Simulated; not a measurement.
**AlP: a changed input and its effect**

System: AlP (I-4m2, 2 atoms in the cell).
Method of the first run: DFT, LDA, all-electron LAPW, scalar-relativistic; levels at fixed fractional wave vectors of a strained or displaced cell, no spin polarisation.

The structure derives from an entry of the Crystallography Open Database. Text and figures count atoms from 1; the logs count them from 0 in places.

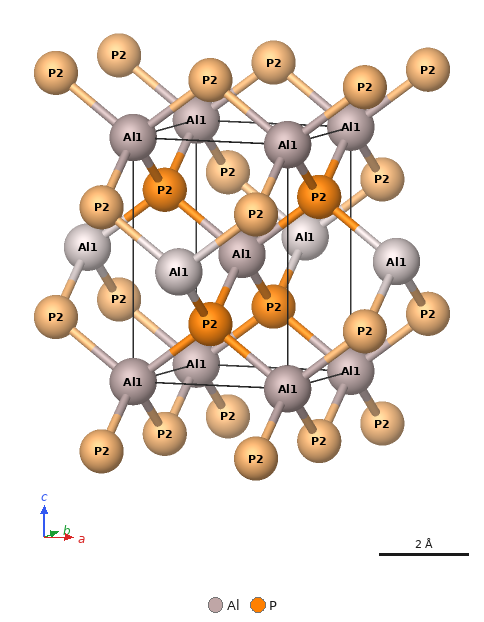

Figure 1. The structure as given in the input (ball-and-stick view of the cell 2 times as large as that of the calculation, set on its symmetry axes, seen slightly off an axis; neighbours outside the cell are drawn fainter; atoms are numbered from 1 in the order of the input).

## Input file, the first run
```yaml
crystal:
  lattice:
    - [2.66258817192, 2.66258817192, 0.0]
    - [-2.66258817192, 2.66258817192, 0.0]
    - [0.0, 2.66258817192, 2.77184167419]
  atoms:
    - { symbol: Al, position: [0.0, 0.0, 0.0] }
    - { symbol: P, position: [0.75, 0.25, 0.5] }
kpoints:
  mp_grid: { grid: [8, 8, 8] }
scf:
  occupations: { method: fixed }
  convergence: { dr2_threshold: 1.0e-10 }
hamiltonian:
  xc: lda
  pseudopotentials: { kind: all_electron, lapw: { basis_error: 0.0005 } }
output:
  forces: true
  stress: true
  eigenstates:
    kpoints:
      - [0.0, 0.0, 0.0]
      - [-0.5, 0.5, 0.0]
      - [-0.5, -0.5, -0.5]
      - [0.0, 0.0, -0.5]
      - [0.0, -0.5, -0.5]
      - [0.0, 0.5, 0.0]
      - [-0.5, 0.0, 0.0]
      - [-0.5, 0.0, -0.5]
  eigenvalues: true
```

Launched with:
```bash
dft run input.yaml --threads 1 --pin off --max-ram 3072MiB --backend cpu --events-out ev --progress --plain --runs-dir out
```

Hardware: 1 thread of Arm Neoverse V1, 24 GiB of memory available, shared host.

## Output, shortened to warnings, some set-up lines, iterations and results (the first run)
```
Basis set: ecut = 248.07958485468416 eV, 339 PW (Γ), exchange–correlation at level 2
Symmetry: 8 space group operations
k-points: 59 of 512 (time reversal used)
Initial density: superposition of atomic densities (chi_scale 0.1, normalization cell, long waves kept (reshape's long-wave potential 0.00 eV rms))
[...]
SCF iter   1: F=—  HF=-15863.918757 eV  |F-HF|=—  |Δ(HF+E_count)|=         —  Δρ=4.70e-2  dr2=1.27e0  ethr=5.27e-3  ⟨swp⟩=2.0  Hψ=6888  notcnv=0
SCF iter   2: F=—  HF=-15863.519081 eV  |F-HF|=—  |Δ(HF+E_count)|=   4.00e-1  Δρ=1.55e-2  dr2=7.10e-2  ethr=2.97e-4  ⟨swp⟩=2.0  Hψ=4950  notcnv=0
SCF iter   3: F=—  HF=-15863.496716 eV  |F-HF|=—  |Δ(HF+E_count)|=         —  Δρ=6.08e-3  dr2=1.18e-2  ethr=2.96e-4  ⟨swp⟩=2.0  Hψ=2655  notcnv=0
SCF iter   4: F=—  HF=-15863.493924 eV  |F-HF|=—  |Δ(HF+E_count)|=   2.79e-3  Δρ=4.60e-4  dr2=4.36e-5  ethr=4.92e-5  ⟨swp⟩=2.1  Hψ=2663  notcnv=0
SCF iter   5: F=—  HF=-15863.493917 eV  |F-HF|=—  |Δ(HF+E_count)|=   7.19e-6  Δρ=5.46e-5  dr2=7.48e-7  ethr=1.82e-7  ⟨swp⟩=3.4  Hψ=3023  notcnv=0  defer=3
SCF iter   6: F=—  HF=-15863.493917 eV  |F-HF|=—  |Δ(HF+E_count)|=   2.46e-7  Δρ=1.04e-5  dr2=2.32e-8  ethr=3.12e-9  ⟨swp⟩=3.0  Hψ=2907  notcnv=0  defer=1
SCF iter   7: F=—  HF=-15863.493917 eV  |F-HF|=—  |Δ(HF+E_count)|=   1.26e-8  Δρ=1.01e-6  dr2=2.16e-10  ethr=9.66e-11  ⟨swp⟩=3.0  Hψ=2862  notcnv=0  defer=1
SCF iter   8: F=-15863.493917 eV  HF=-15863.493917 eV  |F-HF|=1.64e-11  |Δ(HF+E_count)|=  2.71e-10  Δρ=4.57e-8  dr2=5.97e-13  ethr=1.84e-12 (applied; sched 1.00e-12)  …
SCF 1 converged in 8 iterations: F = -15863.493917 eV  dr2 = 5.97e-13
NSCF: frozen V_eff on 8 k-points
SCF converged after 8 iterations
Free energy (F): -15863.493917 eV
Harris-Foulkes:  -15863.493917 eV  (|F-HF|=1.64e-11)
Internal energy: -15863.493917 eV  (E = F + TS)
E sigma→0 (E₀):  -15863.493917 eV
Fermi energy:    6.570475 eV
--- Per-component energies (eV) ---
  E_band       = -1500.661906
  E_kinetic    = 15896.340707
  E_xc         = -1083.375723
  E_electrostatic = -30676.458901  (all electrons and nuclei)
  E_smearing   = -0.000000  (= −TS)
  E_closure    = 0.000000  (closes the sum)
  E_atoms      = -15852.106493  (free atoms, spherical and without spin; not in F)
  Σ components = -15863.493917   (vs F -15863.493917, Δ=0.00e0)
  Basis errors (estimates in eV, not in F): energy 2.3e-4 per atom: plane waves 2.1e-4 (1.2e-4 summed), levels above the bands 0.0e0, relativity 2.4e-9, radial functions 2.0e-5, core shells 2.9e-13; eigenvalues (radial functions only) 6.8e-7; not estimated: angular momenta, meshes, grids; target …
--- Forces (eV/Å), atoms counted from 1 ---
  atom   1  Al    -0.00000000     0.00000000     0.00000000
  atom   2  P      0.00000000     0.00000000     0.00000000
  max |Σ_I F_I| component: 6.94e-18 eV/Å
--- Stress (GPa, compression-positive) ---
        2.735248       0.000000       0.000000
        0.000000       2.735248       0.000000
        0.000000       0.000000      -0.036597
  P = ⅓ Tr σ = 1.8113 GPa (18.113 kbar)
```

For the second run the input was changed thus:
```diff
-    - [2.66258817192, 2.66258817192, 0.0]
-    - [-2.66258817192, 2.66258817192, 0.0]
-    - [0.0, 2.66258817192, 2.77184167419]
+    - [2.73051133957, 2.73051133957, 0.0]
+    - [-2.73051133957, 2.73051133957, 0.0]
+    - [0.0, 2.73051133957, 2.70284264565]
```

Predict how the results change.

With the same functional and potentials, the second run lies 6.3 meV per atom lower. The gap on the mesh goes from 1.24 to 1.36 eV. The pressure goes from 1.81 to −0.46 GPa. The volume per atom goes from 19.65 to 20.15 Å³. The number of SCF iterations is the same. The plane waves at Γ go from 339 to 331.

## Output, shortened to warnings, some set-up lines, iterations and results (the second run)
```
Basis set: ecut = 242.51707752738508 eV, 331 PW (Γ), exchange–correlation at level 2
Symmetry: 8 space group operations
k-points: 59 of 512 (time reversal used)
Initial density: superposition of atomic densities (chi_scale 0.1, normalization cell, long waves kept (reshape's long-wave potential 0.00 eV rms))
[...]
SCF iter   1: F=—  HF=-15863.921091 eV  |F-HF|=—  |Δ(HF+E_count)|=         —  Δρ=4.58e-2  dr2=1.24e0  ethr=5.18e-3  ⟨swp⟩=2.0  Hψ=6890  notcnv=0
SCF iter   2: F=—  HF=-15863.531744 eV  |F-HF|=—  |Δ(HF+E_count)|=   3.89e-1  Δρ=1.52e-2  dr2=6.98e-2  ethr=2.92e-4  ⟨swp⟩=2.0  Hψ=4950  notcnv=0
SCF iter   3: F=—  HF=-15863.509459 eV  |F-HF|=—  |Δ(HF+E_count)|=         —  Δρ=6.17e-3  dr2=1.26e-2  ethr=2.91e-4  ⟨swp⟩=2.0  Hψ=2655  notcnv=0
SCF iter   4: F=—  HF=-15863.506480 eV  |F-HF|=—  |Δ(HF+E_count)|=   2.98e-3  Δρ=4.25e-4  dr2=3.88e-5  ethr=5.23e-5  ⟨swp⟩=2.1  Hψ=2663  notcnv=0
SCF iter   5: F=—  HF=-15863.506475 eV  |F-HF|=—  |Δ(HF+E_count)|=   5.41e-6  Δρ=5.28e-5  dr2=7.40e-7  ethr=1.62e-7  ⟨swp⟩=3.5  Hψ=3072  notcnv=0
SCF iter   6: F=—  HF=-15863.506474 eV  |F-HF|=—  |Δ(HF+E_count)|=   2.64e-7  Δρ=1.03e-5  dr2=2.38e-8  ethr=3.08e-9  ⟨swp⟩=3.0  Hψ=2893  notcnv=0
SCF iter   7: F=—  HF=-15863.506474 eV  |F-HF|=—  |Δ(HF+E_count)|=   1.37e-8  Δρ=9.73e-7  dr2=2.18e-10  ethr=9.92e-11  ⟨swp⟩=3.0  Hψ=2874  notcnv=0
SCF iter   8: F=-15863.506474 eV  HF=-15863.506474 eV  |F-HF|=3.64e-12  |Δ(HF+E_count)|=  2.96e-10  Δρ=4.28e-8  dr2=5.58e-13  ethr=1.84e-12 (applied; sched 1.00e-12)  …
SCF 1 converged in 8 iterations: F = -15863.506474 eV  dr2 = 5.58e-13
NSCF: frozen V_eff on 8 k-points
SCF converged after 8 iterations
Free energy (F): -15863.506474 eV
Harris-Foulkes:  -15863.506474 eV  (|F-HF|=3.64e-12)
Internal energy: -15863.506474 eV  (E = F + TS)
E sigma→0 (E₀):  -15863.506474 eV
Fermi energy:    6.251279 eV
--- Per-component energies (eV) ---
  E_band       = -1507.592547
  E_kinetic    = 15894.696751
  E_xc         = -1082.952464
  E_electrostatic = -30675.250761  (all electrons and nuclei)
  E_smearing   = -0.000000  (= −TS)
  E_closure    = 0.000000  (closes the sum)
  E_atoms      = -15852.106493  (free atoms, spherical and without spin; not in F)
  Σ components = -15863.506474   (vs F -15863.506474, Δ=0.00e0)
  Basis errors (estimates in eV, not in F): energy 2.3e-4 per atom: plane waves 2.1e-4 (1.3e-4 summed), levels above the bands 0.0e0, relativity 2.2e-9, radial functions 2.0e-5, core shells 9.3e-14; eigenvalues (radial functions only) 8.1e-7; not estimated: angular momenta, meshes, grids; target …
--- Forces (eV/Å), atoms counted from 1 ---
  atom   1  Al    -0.00000000     0.00000000     0.00000000
  atom   2  P      0.00000000     0.00000000     0.00000000
  max |Σ_I F_I| component: 6.94e-18 eV/Å
--- Stress (GPa, compression-positive) ---
       -0.670595       0.000000      -0.000000
        0.000000      -0.670595       0.000000
       -0.000000       0.000000      -0.032393
  P = ⅓ Tr σ = -0.4579 GPa (-4.579 kbar)
```

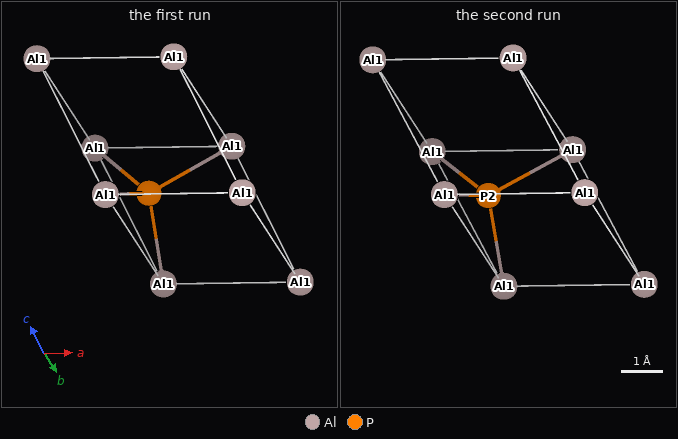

Figure 2. The two input geometries at one scale (ball-and-stick view of the reduced cell, seen at an oblique angle). No atom moves by more than 0.005 Å relative to the cell. The drawn cell changes as follows: a = b 3.765 → 3.862 Å (+2.6 %), c 3.843 → 3.842 Å (0.0 %), α 119.3° → 120.2°, β 119.3° → 120.2°; the volume changes by +2.5 %. Among the contacts that change: Al1–P2 2.338 → 2.357 Å.

## The two runs side by side

```csv
quantity,the first run,the second run
outcome,converged,converged
free energy per atom (eV),−7931.7470,−7931.7532
gap on the mesh (eV),1.24,1.36
pressure (GPa),1.81,−0.46
volume per atom (Å³),19.65,20.15
largest force (eV/Å),0.000,0.000
SCF iterations,8,8
irreducible k-points,59,59
plane waves at Γ,339,331
wall time (shared host),14 s,13 s
```
